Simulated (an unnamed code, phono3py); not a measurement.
## Scattering channels in BAs (F-43m), one at a time

The second- and third-order constants of BAs come from an earlier supercell run; what does phono3py make of them?

Measurements to reproduce:
- thermal conductivity 1160 W/m/K near room temperature (given in “Boron isotope effect on the thermal conductivity of boron arsenide single crystals”, 2019, arxiv:1910.02152)
- thermal conductivity 1000 W/m/K near room temperature (given in “Thermal expansion coefficient and lattice anharmonicity of cubic boron arsenide”, 2019, arxiv:1903.01668)

Calculated with the unnamed code and phono3py 4.10.0; DFT r2SCAN, scalar-relativistic, plane waves, PAW, in the first sound run; inputs show where later runs differ.

## Step 1: Set-up

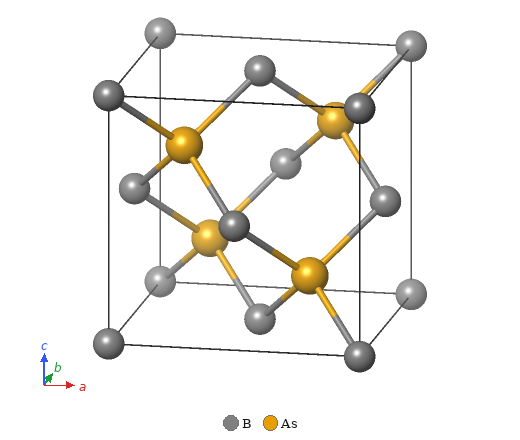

The starting structure, seen slightly off an axis (boron grey, arsenic orange). This picture shows the conventional cell, with its axes. Bonds to atoms that aren't drawn are left out. Some periodic images of atoms are drawn too.

## Step 2: The earlier run that gave the force constants

Input file input.yaml:

```yaml
crystal:
  lattice:
    - [0.0, 2.3919171792, 2.3919171792]
    - [2.3919171792, 0.0, 2.3919171792]
    - [2.3919171792, 2.3919171792, 0.0]
  atoms:
    - { symbol: B, position: [0.0, 0.0, 0.0] }
    - { symbol: As, position: [0.25, 0.25, 0.25] }
kpoints:
  mp_grid: { grid: [6, 6, 6] }
hamiltonian:
  xc: r2scan
scf:
  occupations: { method: fixed }
output:
  eigenvalues: true
phonons:
  method: fd
  dielectric: true
  qmesh: [6, 6, 6]
  temperatures: { t_max: 1000, t_step: 50 }
  qpath:
    path:
      - [[0.0, 0.0, 0.0], [0.5, 0.0, 0.5], [0.5, 0.25, 0.75], [0.375, 0.375, 0.75], [0.0, 0.0, 0.0], [0.5, 0.5, 0.5], [0.625, 0.25, 0.625], [0.5, 0.25, 0.75], [0.5, 0.5, 0.5], [0.375, 0.375, 0.75]]
      - [[0.625, 0.25, 0.625], [0.5, 0.0, 0.5]]
    npoints: 10
  third_order: { supercell: [3, 3, 3], pair_cutoff: 4.117 }
  lattice_thermal_conductivity:
    qmesh: [23, 23, 23]
    temperatures: [100.0, 150.0, 200.0, 300.0, 400.0, 500.0, 600.0, 800.0]
    isotope_mass_variance: [{ species: As, variance: 0.0 }, { species: B, variance: 0.001354 }]
    solution: relaxation_time
```

Launch:

```sh
> dft run input.yaml --threads 18 --pin off --max-ram 92160MiB --backend cuda --events-out ev --progress --plain --runs-dir out
```

Elapsed: 2.2 min, on 1 × NVIDIA GB200 with 18 threads of Arm Neoverse V2, shared host; peak memory 1.8 GiB; 9.6 min of CPU time.

This step gave:

```
highest frequency            : 736.7 cm⁻¹
κ at 300 K (relaxation time) : 1787 W/m/K
dipole term                  : run
third-order blocks           : 842
```

## Step 3: Relaxation-time solution

The base run: each mode relaxes on its own with natural isotopes, and rates are split into normal and umklapp parts.

This step: DFT r2SCAN, scalar-relativistic, plane waves, PAW; phono3py on the unnamed code's force constants (phono3py 4.10.0).

Input file phono3py.yaml:

```yaml
phono3py:
  version: "4.10.0"
  frequency_unit_conversion_factor: 15.633302
  symmetry_tolerance: 1.00000e-05

physical_unit:
  atomic_mass: "AMU"
  length: "angstrom"

space_group:
  type: "F-43m"
  number: 216
  Hall_symbol: "F -4 2 3"

primitive_matrix:
- [  1.000000000000000,  0.000000000000000,  0.000000000000000 ]
- [  0.000000000000000,  1.000000000000000,  0.000000000000000 ]
- [  0.000000000000000,  0.000000000000000,  1.000000000000000 ]

supercell_matrix:
- [   3,   0,   0 ]
- [   0,   3,   0 ]
- [   0,   0,   3 ]

# [primitive_cell block left out]
unit_cell:
  lattice:
  - [     0.000000000000000,     2.391917179200000,     2.391917179200000 ] # a
  - [     2.391917179200000,     0.000000000000000,     2.391917179200000 ] # b
  - [     2.391917179200000,     2.391917179200000,     0.000000000000000 ] # c
  points:
  - symbol: B # 1
    coordinates: [  0.000000000000000,  0.000000000000000,  0.000000000000000 ]
    mass: 10.810000
    reduced_to: 1
  - symbol: As # 2
    coordinates: [  0.250000000000000,  0.250000000000000,  0.250000000000000 ]
    mass: 74.921595
    reduced_to: 2

# [supercell block left out]
phonon_supercell_matrix:
- [   6,   0,   0 ]
- [   0,   6,   0 ]
- [   0,   0,   6 ]

# [phonon_primitive_cell block left out]
# [phonon_supercell block left out]
nac:
  born_effective_charge:
  - # 1 (B)
    - [ -0.371683433649661,  0.000000000000000,  0.000000000000000 ]
    - [  0.000000000000000, -0.371683433649661,  0.000000000000000 ]
    - [  0.000000000000000,  0.000000000000000, -0.371683433649661 ]
  - # 2 (As)
    - [  0.371683433649661,  0.000000000000000,  0.000000000000000 ]
    - [  0.000000000000000,  0.371683433649661,  0.000000000000000 ]
    - [  0.000000000000000,  0.000000000000000,  0.371683433649661 ]
  dielectric_constant:
    - [  9.318114427718164,  0.000000000000000,  0.000000000000000 ]
    - [  0.000000000000000,  9.318114427718164,  0.000000000000000 ]
    - [  0.000000000000000,  0.000000000000000,  9.318114427718163 ]
  unit_conversion_factor: 14.399645
```

Launch:

```sh
> phono3py phono3py.yaml --mesh 23 23 23 --br --isotope --nu --ts 100 150 200 300 400 500 600 800
```

Output:

```text
Rust backend (phonors) using rayon (8 threads).
Running in phono3py.load mode.
Spglib version 2.8.0
----------------------------- General settings -----------------------------
Run mode: conductivity-RTA
HDF5 data compression filter: gzip
Crystal structure was read from "phono3py.yaml".
Supercell (dim): [3 3 3]
Phonon supercell (dim-fc2): [6 6 6]
Primitive matrix:
  [1. 0. 0.]
  [0. 1. 0.]
  [0. 0. 1.]
Spacegroup: F-43m (216)
Use -v option to watch primitive cell, unit cell, and supercell structures.
NAC parameters were read from "phono3py.yaml".
fc3 was read from "fc3.hdf5".
fc2 was read from "fc2.hdf5".
----------------------------- Force constants ------------------------------
Max drift of fc3: -0.00040000 (xyz) -0.00040000 (xyz) -0.00040000 (xzy)
Max drift of fc2: 0.00240000 (xx) 0.00240000 (xx)
--------------------------- Calculation settings ---------------------------
Non-analytical term correction (NAC): True
NAC unit conversion factor:  14.39964
BZ integration: Tetrahedron-method
Temperature:  100.0  150.0  200.0  300.0  400.0 ... 800.0
Cutoff frequency: 0.01
Mesh sampling: [ 23 23 23 ]
Generating grid system ... [ 23 23 23 ]
fc3-r2q-transformation over three atoms: True
========================== Warning ==========================
 Phonon frequency of band index 1 at Gamma is calculated to be 0.033755.
 But this frequency is forced to be zero.
=============================================================
========================== Warning ==========================
 Phonon frequency of band index 2 at Gamma is calculated to be 0.033755.
 But this frequency is forced to be zero.
=============================================================
========================== Warning ==========================
 Phonon frequency of band index 3 at Gamma is calculated to be 0.033755.
 But this frequency is forced to be zero.
=============================================================
--------------------------- Phonon calculations ----------------------------
Use NAC by Gonze et al. (no real space sum in current implementation)
  PRB 50, 13035(R) (1994), PRB 55, 10355 (1997)
  G-cutoff distance: 1.38, Number of G-points: 307, Lambda: 0.44
Running harmonic phonon calculations...
-------------------- Lattice thermal conductivity (RTA) --------------------
Running heat capacity calculations...
Running velocity calculations...
Running isotope scattering calculations with tetrahedron method...
======================= Grid point 0 (1/364) =======================
q-point: ( 0.00  0.00  0.00)
Boundary mean free path (millimeter): 1000.000
Mass variance parameters: 1.35e-03 0.00e+00
Number of triplets: 364
Frequency     group velocity (x, y, z)     |gv|
   0.034   (  -0.000    0.000    0.000)    0.000
   0.034   (   0.000    0.000   -0.000)    0.000
   0.034   (   0.000    0.000   -0.000)    0.000
  20.960   (   0.000   -0.000   -0.000)    0.000
  20.960   (   0.000    0.000   -0.000)    0.000
  20.960   (  -0.000    0.000    0.000)    0.000
======================= Grid point 1 (2/364) =======================
q-point: ( 0.04  0.00  0.00)
Boundary mean free path (millimeter): 1000.000
Mass variance parameters: 1.35e-03 0.00e+00
Number of triplets: 1156
Frequency     group velocity (x, y, z)     |gv|
   0.755   ( -27.235   27.235   27.235)   47.173
   0.755   ( -27.235   27.235   27.235)   47.173
   1.286   ( -46.896   46.896   46.896)   81.225
  20.928   (   2.276   -2.276   -2.276)    3.942
  20.928   (   2.276   -2.276   -2.276)    3.942
  21.032   (  -0.842    0.842    0.842)    1.459
[361 grid points left out]
======================= Grid point 2943 (364/364) =======================
q-point: (-0.26  0.48  0.22)
Boundary mean free path (millimeter): 1000.000
Mass variance parameters: 1.35e-03 0.00e+00
Number of triplets: 3180
Frequency     group velocity (x, y, z)     |gv|
   6.879   (   8.755    3.151    0.000)    9.305
   7.878   (  -3.955   23.959    0.000)   24.284
   8.080   (   2.084  -25.002   -0.000)   25.089
  18.611   (  -2.232   -0.750   -0.000)    2.354
  18.810   (  -1.758   -0.043   -0.000)    1.759
  21.141   (   0.308   -1.580   -0.000)    1.609
=================== End of collection of collisions ===================
----------- Thermal conductivity (W/m-k) with tetrahedron method -----------
#  T(K)        xx         yy         zz         yz         xz         xy
  100.0    3174.213   3174.213   3174.213      0.000     -0.000     -0.000
  150.0    2716.311   2716.311   2716.311      0.000     -0.000     -0.000
  200.0    2334.350   2334.350   2334.350      0.000     -0.000     -0.000
  300.0    1785.578   1785.578   1785.578      0.000     -0.000     -0.000
  400.0    1434.319   1434.319   1434.319      0.000     -0.000     -0.000
  500.0    1195.617   1195.617   1195.617      0.000     -0.000     -0.000
  600.0    1024.049   1024.049   1024.049      0.000     -0.000     -0.000
  800.0     794.895    794.895    794.895      0.000     -0.000     -0.000

Thermal conductivity related properties were written into
"kappa-m232323.hdf5".
Summary of calculation was written in "phono3py.yaml".
```

Run time: 81 s. Hardware: 8 threads of Arm Neoverse V1, shared host; peak memory 0.11 GiB; 9.9 min of CPU time.

This step gave:

| Quantity | Value |
| --- | --- |
| κ at 300 K | 1786 W/m/K |
| κ xx, yy, zz at 300 K | 1786, 1786, 1786 W/m/K |
| normal share of three-phonon scattering at 300 K | 0.837 |

W/m/K. Kappa, by row:

```csv
T (K),xx,yy,zz,yz,xz,xy
100,3174,3174,3174,0,0,0
150,2716,2716,2716,0,0,0
200,2334,2334,2334,0,0,0
300,1786,1786,1786,0,0,0
400,1434,1434,1434,0,0,0
500,1196,1196,1196,0,0,0
600,1024,1024,1024,0,0,0
800,794.9,794.9,794.9,0,0,0
```

Lattice thermal conductivity, xx against temperature:

```csv
temperature (K),"lattice thermal conductivity, xx (W/m/K)"
100,3174
150,2716
200,2334
300,1786
400,1434
500,1196
600,1024
800,795
```

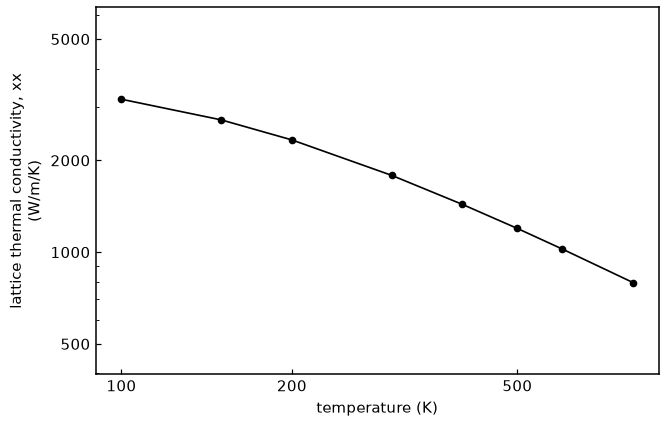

Lattice thermal conductivity, xx against temperature.

The mean scattering rate at 300 K by frequency:

```csv
frequency (THz),normal (1/ps),umklapp (1/ps)
0.46,2.8e-4,1.3e-5
1.38,0.00243,1.9e-4
2.30,0.00773,0.0019
3.22,0.00449,6.8e-4
4.15,0.00264,4.9e-4
5.07,0.00154,2.8e-4
5.99,0.00116,1.7e-4
6.91,0.00151,9.5e-5
7.83,0.00462,2.0e-4
8.75,0.00601,0.00157
9.67,0.00927,0.00408
10.59,-,-
11.51,-,-
12.44,-,-
13.36,-,-
14.28,-,-
15.20,-,-
16.12,-,-
17.04,-,-
17.96,-,-
18.88,0.0247,0.0096
19.81,0.00964,5.8e-4
20.73,0.0262,0.00866
21.65,0.0745,0.0235
```

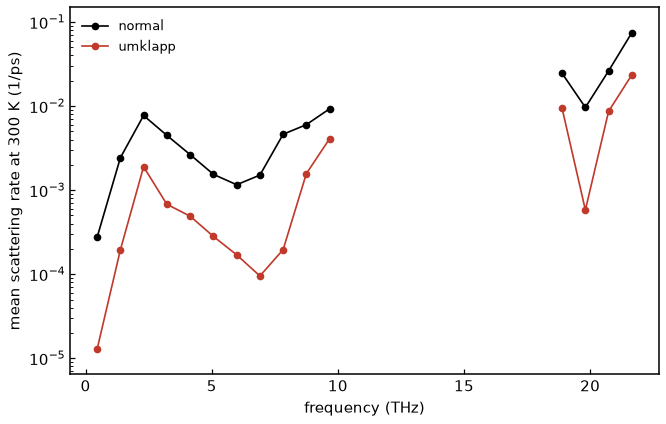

Mean scattering rate at 300 K, plotted against frequency.

The base value at 300 K is 1786 W/(m K).

The lattice thermal conductivity, xx is 1786 W/m/K at 300 K, going as T^-0.8 above 200 K.

## Step 4: Two programs, one set of constants

This step: DFT r2SCAN, scalar-relativistic, plane waves, PAW (unnamed code).

The unnamed code's figure includes its coherence part. Comparison, by row:

```csv
T (K),unnamed-code RTA (W/m/K),phono3py RTA (W/m/K),difference (%)
100,3183,3174,-0.28
150,2721,2716,-0.18
200,2337,2334,-0.13
300,1787,1786,-0.06
400,1436,1434,-0.14
500,1197,1196,-0.08
600,1025,1024,-0.1
800,795.6,794.9,-0.09
```

## Step 5: Without isotopes, third order supercell 3×3×3, supercell 6×6×6

Leaving out the isotope term shows how much the natural mass disorder scatters.

This step: DFT r2SCAN, scalar-relativistic, plane waves, PAW; phono3py on the unnamed code's force constants (phono3py 4.10.0).

phono3py.yaml is that of step 3.

Launch:

```sh
> phono3py phono3py.yaml --mesh 23 23 23 --br --ts 100 150 200 300 400 500 600 800
```

Output:

```text
[banner, memory and clock lines left out]
Rust backend (phonors) using rayon (8 threads).
Running in phono3py.load mode.
Spglib version 2.8.0
----------------------------- General settings -----------------------------
Run mode: conductivity-RTA
HDF5 data compression filter: gzip
Crystal structure was read from "phono3py.yaml".
Supercell (dim): [3 3 3]
Phonon supercell (dim-fc2): [6 6 6]
Primitive matrix:
  [1. 0. 0.]
  [0. 1. 0.]
  [0. 0. 1.]
Spacegroup: F-43m (216)
Use -v option to watch primitive cell, unit cell, and supercell structures.
NAC parameters were read from "phono3py.yaml".
fc3 was read from "fc3.hdf5".
fc2 was read from "fc2.hdf5".
----------------------------- Force constants ------------------------------
Max drift of fc3: -0.00040000 (xyz) -0.00040000 (xyz) -0.00040000 (xzy)
Max drift of fc2: 0.00240000 (xx) 0.00240000 (xx)
--------------------------- Calculation settings ---------------------------
Non-analytical term correction (NAC): True
NAC unit conversion factor:  14.39964
BZ integration: Tetrahedron-method
Temperature:  100.0  150.0  200.0  300.0  400.0 ... 800.0
Cutoff frequency: 0.01
Mesh sampling: [ 23 23 23 ]
Generating grid system ... [ 23 23 23 ]
fc3-r2q-transformation over three atoms: True
========================== Warning ==========================
 Phonon frequency of band index 1 at Gamma is calculated to be 0.033755.
 But this frequency is forced to be zero.
========================== Warning ==========================
 Phonon frequency of band index 2 at Gamma is calculated to be 0.033755.
 But this frequency is forced to be zero.
========================== Warning ==========================
 Phonon frequency of band index 3 at Gamma is calculated to be 0.033755.
 But this frequency is forced to be zero.
--------------------------- Phonon calculations ----------------------------
  PRB 50, 13035(R) (1994), PRB 55, 10355 (1997)
  G-cutoff distance: 1.38, Number of G-points: 307, Lambda: 0.44
Running harmonic phonon calculations...
-------------------- Lattice thermal conductivity (RTA) --------------------
Running heat capacity calculations...
Running velocity calculations...
======================= Grid point 0 (1/364) =======================
q-point: ( 0.00  0.00  0.00)
Boundary mean free path (millimeter): 1000.000
Number of triplets: 364
Frequency     group velocity (x, y, z)     |gv|
   0.034   (  -0.000    0.000    0.000)    0.000
   0.034   (   0.000    0.000   -0.000)    0.000
   0.034   (   0.000    0.000   -0.000)    0.000
  20.960   (   0.000   -0.000   -0.000)    0.000
  20.960   (   0.000    0.000   -0.000)    0.000
  20.960   (  -0.000    0.000    0.000)    0.000
======================= Grid point 1 (2/364) =======================
q-point: ( 0.04  0.00  0.00)
Boundary mean free path (millimeter): 1000.000
Number of triplets: 1156
Frequency     group velocity (x, y, z)     |gv|
   0.755   ( -27.235   27.235   27.235)   47.173
   0.755   ( -27.235   27.235   27.235)   47.173
   1.286   ( -46.896   46.896   46.896)   81.225
  20.928   (   2.276   -2.276   -2.276)    3.942
  20.928   (   2.276   -2.276   -2.276)    3.942
  21.032   (  -0.842    0.842    0.842)    1.459
[361 grid points left out]
======================= Grid point 2943 (364/364) =======================
q-point: (-0.26  0.48  0.22)
Boundary mean free path (millimeter): 1000.000
Number of triplets: 3180
Frequency     group velocity (x, y, z)     |gv|
   6.879   (   8.755    3.151    0.000)    9.305
   7.878   (  -3.955   23.959    0.000)   24.284
   8.080   (   2.084  -25.002   -0.000)   25.089
  18.611   (  -2.232   -0.750   -0.000)    2.354
  18.810   (  -1.758   -0.043   -0.000)    1.759
  21.141   (   0.308   -1.580   -0.000)    1.609
=================== End of collection of collisions ===================
----------- Thermal conductivity (W/m-k) with tetrahedron method -----------
#  T(K)        xx         yy         zz         yz         xz         xy
  100.0    5554.058   5554.058   5554.058      0.000     -0.000     -0.000
  150.0    4171.655   4171.655   4171.655      0.000     -0.000     -0.000
  200.0    3325.299   3325.299   3325.299      0.000     -0.000     -0.000
  300.0    2357.394   2357.394   2357.394      0.000     -0.000     -0.000
  400.0    1820.501   1820.501   1820.501      0.000     -0.000     -0.000
  500.0    1479.564   1479.564   1479.564      0.000     -0.000     -0.000
  600.0    1244.516   1244.516   1244.516      0.000     -0.000     -0.000
  800.0     942.642    942.642    942.642      0.000     -0.000     -0.000

Thermal conductivity related properties were written into
"kappa-m232323.hdf5".
Summary of calculation was written in "phono3py.yaml".
```

Wall time 74 s (8 threads); peak memory 0.11 GiB; 9.2 min of CPU time.

This step gave:

* κ at 300 K: 2357 W/m/K
* κ xx, yy, zz at 300 K: 2357, 2357, 2357 W/m/K

W/m/K. Kappa, by row:

```csv
T (K),xx,yy,zz,yz,xz,xy
100,5554,5554,5554,0,0,0
150,4172,4172,4172,0,0,0
200,3325,3325,3325,0,0,0
300,2357,2357,2357,0,0,0
400,1821,1821,1821,0,0,0
500,1480,1480,1480,0,0,0
600,1245,1245,1245,0,0,0
800,942.6,942.6,942.6,0,0,0
```

κ at 300 K goes from 1786 in the base run to 2357 W/(m K).

(Continued in part 2 of 6.)

[Logs are printed without paths, hosts, clocks, repeated set-up lines and the standing remarks that a program may print on its own settings, such as how far it seeks lower states.]

[Hosts, paths, dates, database ids (printed as entryN), source tags and the programs' standing remarks are cut or masked in the printed files.]

[A step with changed settings may run another functional than the one named; its input shows which.]

[Pressures of single members of a volume series are the stress at the run's cutoff; with an incomplete basis they can lie off −dE/dV of the same runs, and they are not shown converged.]
